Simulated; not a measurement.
**Run report: EuFe$_{2}$As$_{2}$, single-point calculation (part 1 of 2)**

The run: single-point calculation of EuFe$_{2}$As$_{2}$ (I4/mmm, 10 atoms in the cell). Method and program: DFT PBE, scalar-relativistic, plane waves, PAW, spin-polarised.

The structure derives from an entry of the Crystallography Open Database. Figures and captions count atoms from 1; the log counts them from 0 in places.

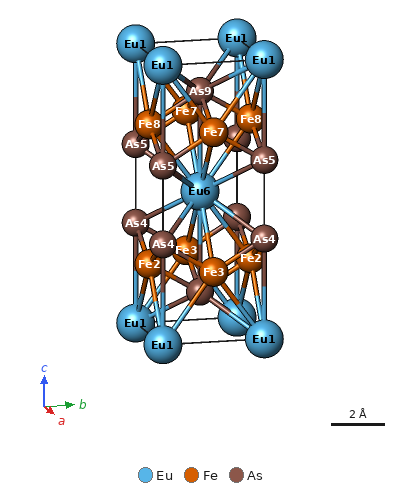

Fig. 1: The structure (ball-and-stick view of the cell of the calculation, seen slightly off an axis; atoms are numbered from 1 in the order of the input).

## Input
```yaml
crystal:
  lattice:
    - [3.9688432842, 0.0, 0.0]
    - [0.0, 3.9688432842, 0.0]
    - [0.0, 0.0, 10.8100484406]
  atoms:
    - { symbol: Eu, position: [0.0, 0.0, 0.0], spin: 7.0 }
    - { symbol: Fe, position: [0.5, 0.0, 0.25], spin: 2.5 }
    - { symbol: Fe, position: [0.0, 0.5, 0.25], spin: -2.5 }
    - { symbol: As, position: [0.0, 0.0, 0.3592221234] }
    - { symbol: As, position: [0.0, 0.0, 0.6407778766] }
    - { symbol: Eu, position: [0.5, 0.5, 0.5], spin: -7.0 }
    - { symbol: Fe, position: [1.0, 0.5, 0.75], spin: -2.5 }
    - { symbol: Fe, position: [0.5, 1.0, 0.75], spin: 2.5 }
    - { symbol: As, position: [0.5, 0.5, 0.8592221234] }
    - { symbol: As, position: [0.5, 0.5, 1.1407778766] }
basis:
  ecutwfc: 420
  ecutrho_ratio: 4
kpoints:
  mp_grid: { grid: [8, 8, 4] }
hamiltonian:
  xc: pbe
scf:
  occupations: { method: gaussian, width: 0.05 }
  lower_state_search: "off"
output:
  forces: true
  stress: true
  eigenvalues: true
  populations: true
magnetization:
  spin_polarized: true
```

Run on 2 threads of Intel Xeon @ 2.70GHz, 189 GiB of memory available, shared host.

Run as:
```bash
dft run input.yaml --threads 2 --pin off --max-ram 5120MiB --backend cpu --events-out ev --progress --plain --runs-dir out
```

## Output
```
Eu: projections on atomic orbitals take those of the free atom [Kr 4d10] 4f7 5s2 5p6 5d0 6s2, of charge +0.00 (hamiltonian.pseudopotentials.projection_atoms); the dataset's partial waves leave at most 1.0e-3 of an orbital's norm unspanned inside its sphere
Engine: dft, x86_64-unknown-linux-gnu
Pseudopotentials: kind: paw
Pseudopotential: Eu, paw, valence charge 17, recommended cutoff 420 eV (normal), Eu.paw
Pseudopotential: Fe, paw, valence charge 16, recommended cutoff 420 eV (normal), Fe.paw
Pseudopotential: As, paw, valence charge 15, recommended cutoff 420 eV (normal), As.paw
Functional definition: PBE
  parameter kappa = 0.804
  parameter beta = 0.06672455060314922
  exchange = pbe_x(kappa = kappa, mu = beta*pi^2/3)
  correlation = pbe_c(beta = beta)
Crystal: 10 atoms, lattice volume = 170.277 Å³
Basis set: ecut = 420 eV, 3349 PW (Γ), exchange–correlation on 54×54×150 points (8 copies of the dense FFT grid, shifted against one another)
Bands: 110, of which v1, the nominal top of the filled ones, is band 79 counted from 1 (78 counted from 0)
Symmetry: 8 space group operations
Space group: Pmmm (ITA 47), of the structure as read, at distance tolerance 5.5e-5 Å
Magnetic group: BNS 47.256 (UNI 354), of the structure as read, at distance tolerance 5.5e-5 Å
k-points: 75 of 256
Non-local potential: Eu, projectors of the file, l = 0: 3, l = 1: 2, l = 2: 2, l = 3: 3
Non-local potential: Fe, projectors of the file, l = 0: 3, l = 1: 2, l = 2: 3, l = 3: 1
Non-local potential: As, projectors of the file, l = 0: 2, l = 1: 2, l = 2: 3, l = 3: 1
PAW form: soft (Blöchl's): semilocal exchange-correlation on the pseudo side does not see the compensation charge
PAW one-centre angular grid: Eu, 590 points (default); XC on 64 Gauss nodes
PAW one-centre angular grid: Fe, 590 points (default); XC on 64 Gauss nodes
PAW one-centre angular grid: As, 590 points (default); XC on 64 Gauss nodes
Initial density: superposition of atomic densities (chi_scale 0.1, normalization cell)
Starting moments: Σ|m| = 24 μB on 6 of 10 sites
Starting magnetic order: antiferromagnet; a translation exchanges its spin sublattices: spin-degenerate at every k-point
Initial wavefunctions: pseudopotential atomic-orbital guess
Functional: x = pbe(κ = 0.804, μ = 0.2195149727645171), c = pbe(β = 0.06672455060314922)
the translation (0.5, 0.5, 0.5) carries every atom to within crystal.symmetry.tolerance of an atom of its element with the starting moment reversed, but both spin channels are solved: the dense FFT box has an odd point count along it
SCF iter   1: F=—  HF=-54882.416730 eV  |F-HF|=—  |Δ(HF+E_count)|=         —  Δρ=1.89e-1 (↑1.89e-1 ↓1.89e-1)  dr2=2.59e1  dr2_m=5.23e1  M=0.000 μB ∫|m|=19.740 μB  β_m=0.30  ethr=3.10e-3  ⟨swp⟩=4.8  Hψ=52527  notcnv=0  defer=1620
preconditioner: auto → Kerker (q_TF=auto, 2.694 Å⁻¹)  [metal: Δε(μ)=0.014 eV  Ē_g=9.433 eV  σ=0.050 eV  W_gap=0.16  n_scr=56 (ndim 8)  ℏωp=25.8 eV  f_vac=0.000  D(μ)=7.55/eV (n_scr^D=64)]
spin=Collinear: Kerker preconditioning applied to the charge; magnetization (m = ρ↑ − ρ↓) channel mixes plain (no charge-response kernel on spin).
SCF iter   2: F=—  HF=-54883.741780 eV  |F-HF|=—  |Δ(HF+E_count)|=    1.33e0  Δρ=1.45e-1 (↑1.45e-1 ↓1.45e-1)  dr2=6.35e0  dr2_m=3.08e1  M=-0.000 μB ∫|m|=21.294 μB  β_m=0.30  ethr=3.10e-3  ⟨swp⟩=3.0  Hψ=26168  notcnv=0  defer=3632
SCF iter   3: F=—  HF=-54884.645489 eV  |F-HF|=—  |Δ(HF+E_count)|=   9.04e-1  Δρ=8.16e-2 (↑8.16e-2 ↓8.16e-2)  dr2=8.38e0  dr2_m=9.68e0  M=-0.000 μB ∫|m|=19.167 μB  β_m=0.30  ethr=3.10e-3  ⟨swp⟩=2.6  Hψ=22857  notcnv=0  defer=3600
SCF iter   4: F=—  HF=-54885.008321 eV  |F-HF|=—  |Δ(HF+E_count)|=   3.63e-1  Δρ=8.07e-2 (↑8.07e-2 ↓8.07e-2)  dr2=2.43e0  dr2_m=9.58e0  M=-0.000 μB ∫|m|=20.338 μB  β_m=0.30  ethr=3.10e-3  ⟨swp⟩=2.1  Hψ=21156  notcnv=0  defer=3594
SCF iter   5: F=—  HF=-54885.174727 eV  |F-HF|=—  |Δ(HF+E_count)|=   1.66e-1  Δρ=4.42e-2 (↑4.42e-2 ↓4.41e-2)  dr2=9.26e0  dr2_m=9.79e-1  M=0.000 μB ∫|m|=18.574 μB  β_m=0.30  ethr=1.54e-3  ⟨swp⟩=3.1  Hψ=28810  notcnv=0  defer=3590
SCF iter   6: F=—  HF=-54885.207909 eV  |F-HF|=—  |Δ(HF+E_count)|=   3.32e-2  Δρ=5.42e-2 (↑5.41e-2 ↓5.42e-2)  dr2=1.60e0  dr2_m=4.20e0  M=-0.000 μB ∫|m|=20.316 μB  β_m=0.30  ethr=1.54e-3  ⟨swp⟩=2.4  Hψ=21635  notcnv=0  defer=3598
SCF iter   7: F=—  HF=-54885.467676 eV  |F-HF|=—  |Δ(HF+E_count)|=   2.60e-1  Δρ=4.65e-2 (↑4.65e-2 ↓4.65e-2)  dr2=2.09e0  dr2_m=2.86e0  M=0.002 μB ∫|m|=20.200 μB  β_m=0.30  ethr=1.01e-3  ⟨swp⟩=1.9  Hψ=19439  notcnv=0  defer=3607
SCF iter   8: F=—  HF=-54885.293548 eV  |F-HF|=—  |Δ(HF+E_count)|=   1.74e-1  Δρ=3.18e-2 (↑3.16e-2 ↓3.18e-2)  dr2=1.05e0  dr2_m=1.35e0  M=-0.005 μB ∫|m|=20.007 μB  β_m=0.30  ethr=1.01e-3  ⟨swp⟩=2.7  Hψ=15899  notcnv=0  defer=3607
SCF iter   9: F=—  HF=-54885.247796 eV  |F-HF|=—  |Δ(HF+E_count)|=   4.58e-2  Δρ=2.21e-2 (↑2.21e-2 ↓2.14e-2)  dr2=3.80e-1  dr2_m=6.56e-1  M=0.016 μB ∫|m|=19.712 μB  β_m=0.30  ethr=6.64e-4  ⟨swp⟩=2.0  Hψ=19618  notcnv=0  defer=3602
SCF iter  10: F=—  HF=-54885.247292 eV  |F-HF|=—  |Δ(HF+E_count)|=   5.03e-4  Δρ=1.63e-2 (↑1.60e-2 ↓1.63e-2)  dr2=1.83e-1  dr2_m=3.67e-1  M=-0.002 μB ∫|m|=19.514 μB  β_m=0.30  ethr=2.40e-4  ⟨swp⟩=2.2  Hψ=13951  notcnv=0  defer=3602
Mixer restart at iter 10: flushing history
spin-set hold released at iteration 10 (site moments contracting): the magnetisation degrees of freedom join the quasi-Newton model from the next iteration; the mixer history was flushed
SCF iter  11: F=—  HF=-54885.278208 eV  |F-HF|=—  |Δ(HF+E_count)|=   3.09e-2  Δρ=1.32e-2 (↑1.32e-2 ↓1.17e-2)  dr2=4.82e-1  dr2_m=1.48e-1  M=0.009 μB ∫|m|=18.880 μB  β_m=0.28  ethr=1.16e-4  ⟨swp⟩=2.9  Hψ=21677  notcnv=0  defer=3602
SCF iter  12: F=—  HF=-54885.288403 eV  |F-HF|=—  |Δ(HF+E_count)|=   1.02e-2  Δρ=1.43e-2 (↑1.38e-2 ↓1.43e-2)  dr2=3.36e-1  dr2_m=2.36e-1  M=-0.010 μB ∫|m|=19.385 μB  β_m=0.05  ethr=1.16e-4  ⟨swp⟩=2.0  Hψ=21769  notcnv=0  defer=3600
SCF iter  13: F=—  HF=-54885.274480 eV  |F-HF|=—  |Δ(HF+E_count)|=   1.39e-2  Δρ=9.90e-3 (↑9.90e-3 ↓9.37e-3)  dr2=4.20e-2  dr2_m=1.36e-1  M=0.006 μB ∫|m|=19.161 μB  β_m=0.09  ethr=1.16e-4  ⟨swp⟩=2.2  Hψ=15037  notcnv=0  defer=3600
SCF iter  14: F=—  HF=-54885.298086 eV  |F-HF|=—  |Δ(HF+E_count)|=   2.36e-2  Δρ=8.79e-3 (↑5.67e-3 ↓8.79e-3)  dr2=9.27e-2  dr2_m=6.86e-2  M=-0.019 μB ∫|m|=18.674 μB  β_m=0.09  ethr=2.66e-5  ⟨swp⟩=2.3  Hψ=25564  notcnv=0  defer=3600
SCF iter  15: F=—  HF=-54885.316788 eV  |F-HF|=—  |Δ(HF+E_count)|=   1.87e-2  Δρ=9.91e-3 (↑9.91e-3 ↓9.17e-3)  dr2=2.05e-1  dr2_m=1.05e-1  M=-0.008 μB ∫|m|=18.255 μB  β_m=0.18  ethr=2.66e-5  ⟨swp⟩=2.0  Hψ=24315  notcnv=0  defer=3600
SCF iter  16: F=—  HF=-54885.332882 eV  |F-HF|=—  |Δ(HF+E_count)|=   1.61e-2  Δρ=4.19e-3 (↑4.19e-3 ↓3.57e-3)  dr2=4.55e-2  dr2_m=1.35e-2  M=0.031 μB ∫|m|=17.860 μB  β_m=0.23  ethr=2.66e-5  ⟨swp⟩=2.3  Hψ=20582  notcnv=0  defer=3594
SCF iter  17: F=—  HF=-54885.347236 eV  |F-HF|=—  |Δ(HF+E_count)|=   1.44e-2  Δρ=6.12e-3 (↑4.89e-3 ↓6.12e-3)  dr2=1.28e-1  dr2_m=1.79e-2  M=-0.015 μB ∫|m|=17.405 μB  β_m=0.18  ethr=2.66e-5  ⟨swp⟩=2.0  Hψ=20349  notcnv=0  defer=3596  recentre
SCF iter  18: F=—  HF=-54885.340794 eV  |F-HF|=—  |Δ(HF+E_count)|=   6.44e-3  Δρ=2.75e-3 (↑2.75e-3 ↓2.34e-3)  dr2=1.90e-2  dr2_m=5.12e-3  M=0.005 μB ∫|m|=17.332 μB  β_m=0.68  ethr=2.66e-5  ⟨swp⟩=2.1  Hψ=17479  notcnv=0  defer=3596
SCF iter  19: F=—  HF=-54885.348259 eV  |F-HF|=—  |Δ(HF+E_count)|=   7.47e-3  Δρ=2.00e-3 (↑1.73e-3 ↓2.00e-3)  dr2=1.12e-2  dr2_m=2.70e-3  M=-0.003 μB ∫|m|=16.772 μB  β_m=0.83  ethr=1.20e-5  ⟨swp⟩=2.0  Hψ=20800  notcnv=0  defer=3596
SCF iter  20: F=—  HF=-54885.351295 eV  |F-HF|=—  |Δ(HF+E_count)|=   3.04e-3  Δρ=1.14e-3 (↑1.14e-3 ↓1.10e-3)  dr2=7.18e-3  dr2_m=8.04e-4  M=-0.001 μB ∫|m|=16.330 μB  β_m=0.73  ethr=7.06e-6  ⟨swp⟩=2.0  Hψ=20489  notcnv=0  defer=3598
SCF iter  21: F=—  HF=-54885.352011 eV  |F-HF|=—  |Δ(HF+E_count)|=   7.16e-4  Δρ=3.86e-4 (↑3.75e-4 ↓3.86e-4)  dr2=3.73e-4  dr2_m=1.66e-4  M=0.000 μB ∫|m|=16.028 μB  β_m=0.86  ethr=4.55e-6  ⟨swp⟩=2.0  Hψ=21082  notcnv=0  defer=3598
SCF iter  22: F=—  HF=-54885.352799 eV  |F-HF|=—  |Δ(HF+E_count)|=   7.88e-4  Δρ=8.54e-4 (↑6.26e-4 ↓8.54e-4)  dr2=4.28e-3  dr2_m=4.46e-5  M=-0.003 μB ∫|m|=15.772 μB  β_m=0.86  ethr=2.36e-7  ⟨swp⟩=2.9  Hψ=31439  notcnv=0  defer=3596
SCF iter  23: F=—  HF=-54885.352665 eV  |F-HF|=—  |Δ(HF+E_count)|=   1.34e-4  Δρ=7.15e-4 (↑7.15e-4 ↓6.37e-4)  dr2=2.95e-3  dr2_m=1.90e-4  M=0.000 μB ∫|m|=15.802 μB  β_m=0.47  ethr=2.36e-7  ⟨swp⟩=2.0  Hψ=24195  notcnv=0  defer=3595
SCF iter  24: F=—  HF=-54885.352825 eV  |F-HF|=—  |Δ(HF+E_count)|=   1.60e-4  Δρ=3.46e-4 (↑1.85e-4 ↓3.46e-4)  dr2=3.86e-4  dr2_m=6.37e-5  M=-0.002 μB ∫|m|=15.604 μB  β_m=0.71  ethr=2.36e-7  ⟨swp⟩=2.3  Hψ=24490  notcnv=0  defer=3593
SCF iter  25: F=—  HF=-54885.352983 eV  |F-HF|=—  |Δ(HF+E_count)|=   1.59e-4  Δρ=1.95e-4 (↑1.75e-4 ↓1.95e-4)  dr2=1.76e-4  dr2_m=2.68e-5  M=0.003 μB ∫|m|=15.327 μB  β_m=0.56  ethr=2.36e-7  ⟨swp⟩=2.4  Hψ=26491  notcnv=0  defer=3594
SCF iter  26: F=—  HF=-54885.352982 eV  |F-HF|=—  |Δ(HF+E_count)|=   1.06e-6  Δρ=1.06e-4 (↑1.01e-4 ↓1.06e-4)  dr2=7.95e-5  dr2_m=5.15e-6  M=-0.000 μB ∫|m|=15.277 μB  β_m=0.77  ethr=1.11e-7  ⟨swp⟩=2.0  Hψ=19623  notcnv=0  defer=3594
SCF iter  27: F=—  HF=-54885.352988 eV  |F-HF|=—  |Δ(HF+E_count)|=   6.32e-6  Δρ=4.96e-5 (↑4.96e-5 ↓4.10e-5)  dr2=1.55e-5  dr2_m=6.17e-7  M=0.000 μB ∫|m|=15.154 μB  β_m=0.89  ethr=5.03e-8  ⟨swp⟩=2.2  Hψ=26115  notcnv=0  defer=3598
SCF iter  28: F=—  HF=-54885.352988 eV  |F-HF|=—  |Δ(HF+E_count)|=   4.28e-7  Δρ=1.88e-5 (↑1.88e-5 ↓1.56e-5)  dr2=1.20e-6  dr2_m=2.16e-7  M=-0.000 μB ∫|m|=15.150 μB  β_m=0.94  ethr=9.81e-9  ⟨swp⟩=2.0  Hψ=23962  notcnv=0  defer=3598
SCF iter  29: F=—  HF=-54885.352990 eV  |F-HF|=—  |Δ(HF+E_count)|=   1.56e-6  Δρ=1.13e-5 (↑1.00e-5 ↓1.13e-5)  dr2=5.74e-7  dr2_m=4.90e-8  M=-0.000 μB ∫|m|=15.181 μB  β_m=0.97  ethr=7.60e-10  ⟨swp⟩=3.0  Hψ=33185  notcnv=0  defer=3598
SCF iter  30: F=—  HF=-54885.352990 eV  |F-HF|=—  |Δ(HF+E_count)|=   1.65e-7  Δρ=1.04e-5 (↑7.60e-6 ↓1.04e-5)  dr2=6.16e-7  dr2_m=2.13e-8  M=-0.000 μB ∫|m|=15.200 μB  β_m=0.91  ethr=3.63e-10  ⟨swp⟩=3.0  Hψ=30840  notcnv=0  defer=3598
SCF iter  31: F=—  HF=-54885.352990 eV  |F-HF|=—  |Δ(HF+E_count)|=   1.86e-8  Δρ=1.71e-5 (↑1.71e-5 ↓1.08e-5)  dr2=1.07e-6  dr2_m=1.22e-7  M=0.000 μB ∫|m|=15.200 μB  β_m=0.64  ethr=3.63e-10  ⟨swp⟩=1.8  Hψ=15071  notcnv=0  defer=3598
SCF iter  32: F=—  HF=-54885.352990 eV  |F-HF|=—  |Δ(HF+E_count)|=   6.66e-8  Δρ=7.40e-6 (↑6.58e-6 ↓7.40e-6)  dr2=3.62e-7  dr2_m=9.26e-9  M=-0.000 μB ∫|m|=15.203 μB  β_m=0.81  ethr=3.63e-10  ⟨swp⟩=2.0  Hψ=19989  notcnv=0  defer=3598
iter 33 met the thresholds in force, and the SCF goes on: an eigenvalue changes by 1.03 meV, over its tolerance of 0.50 meV (output.eigenvalues, Limitations)
SCF iter  33: F=-54885.352990 eV  HF=-54885.352990 eV  |F-HF|=7.72e-8  |Δ(HF+E_count)|=   2.68e-8  Δρ=3.62e-6 (↑3.62e-6 ↓3.17e-6)  dr2=8.49e-8  dr2_m=1.69e-9  M=-0.000 μB ∫|m|=15.198 μB  β_m=0.91  ethr=6.33e-11  ⟨swp⟩=11.2  Hψ=95764  notcnv=0
iter 34 met the thresholds in force, and the SCF goes on: an eigenvalue changes by 1.12 meV, over its tolerance of 0.50 meV (output.eigenvalues, Limitations)
SCF iter  34: F=-54885.352990 eV  HF=-54885.352990 eV  |F-HF|=3.26e-8  |Δ(HF+E_count)|=   3.64e-9  Δρ=3.43e-6 (↑8.77e-7 ↓3.43e-6)  dr2=3.19e-8  dr2_m=4.37e-9  M=-0.000 μB ∫|m|=15.197 μB  β_m=1.00  ethr=5.38e-11  ⟨swp⟩=2.9  Hψ=46016  notcnv=0
Mixer restart at iter 34: flushing history
SCF iter  35: F=-54885.352971 eV  HF=-54885.352990 eV  |F-HF|=1.91e-5  |Δ(HF+E_count)|=   7.30e-7  Δρ=7.43e-5 (↑2.00e-5 ↓7.43e-5)  dr2=1.84e-5  dr2_m=2.01e-6  M=0.001 μB ∫|m|=15.196 μB  β_m=1.00  ethr=2.02e-11  ⟨swp⟩=2.8  Hψ=26525  notcnv=0  κ⁻¹=1.0e0(r=1)
SCF iter  36: F=-54885.352989 eV  HF=-54885.352990 eV  |F-HF|=5.56e-7  |Δ(HF+E_count)|=   7.09e-7  Δρ=1.02e-5 (↑1.02e-5 ↓3.17e-6)  dr2=5.51e-7  dr2_m=3.59e-8  M=-0.000 μB ∫|m|=15.197 μB  β_m=1.00  ethr=2.02e-11  ⟨swp⟩=2.7  Hψ=25541  notcnv=0  κ⁻¹=6.7e-3(r=2)
SCF iter  37: F=-54885.352990 eV  HF=-54885.352990 eV  |F-HF|=3.15e-8  |Δ(HF+E_count)|=   2.07e-8  Δρ=3.55e-6 (↑3.55e-6 ↓1.21e-6)  dr2=3.12e-8  dr2_m=4.23e-9  M=0.000 μB ∫|m|=15.197 μB  ethr=2.02e-11  ⟨swp⟩=3.0  Hψ=46064  notcnv=0
SCF 1 converged in 37 iterations: F = -54885.352990 eV  dr2 = 3.12e-8
  greatest PAW one-centre occupation: 1.001 electrons in one spin orbital (limit 2), on the Fe atom at site 6 (counted from 0), in its partial waves of l = 1
```

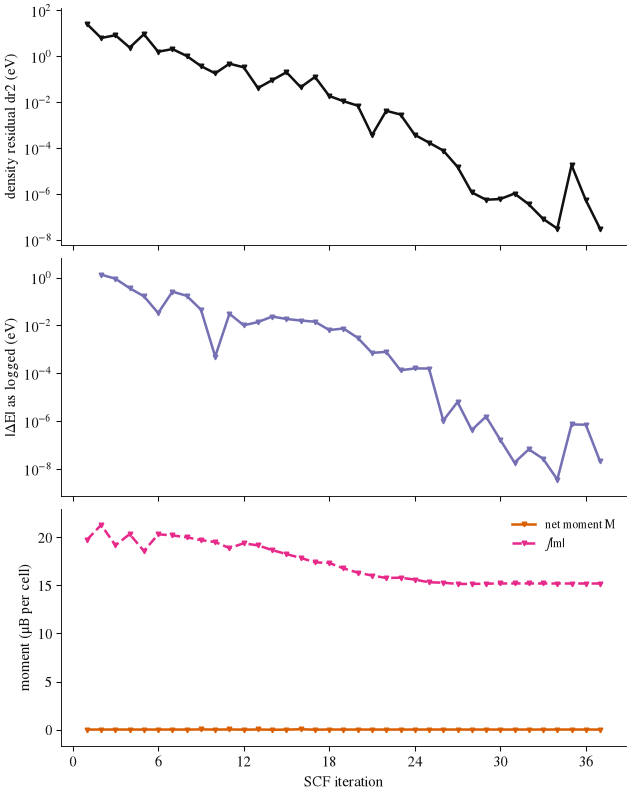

Fig. 2: Convergence of the self-consistent field: density residual dr2, size of the energy change and magnetic moment against the SCF iteration. The residual falls unevenly and jumps up by a factor of two or more 7 times on the way down. The net moment stays at 0.0 μB per cell.

Time and hardware: the PBE single point behind this (10 atoms in its input) took 5.1 min (wall time) on 2 threads of Intel Xeon at 2.7 GHz. The machine was shared, so the time is rough. The program was a development build.
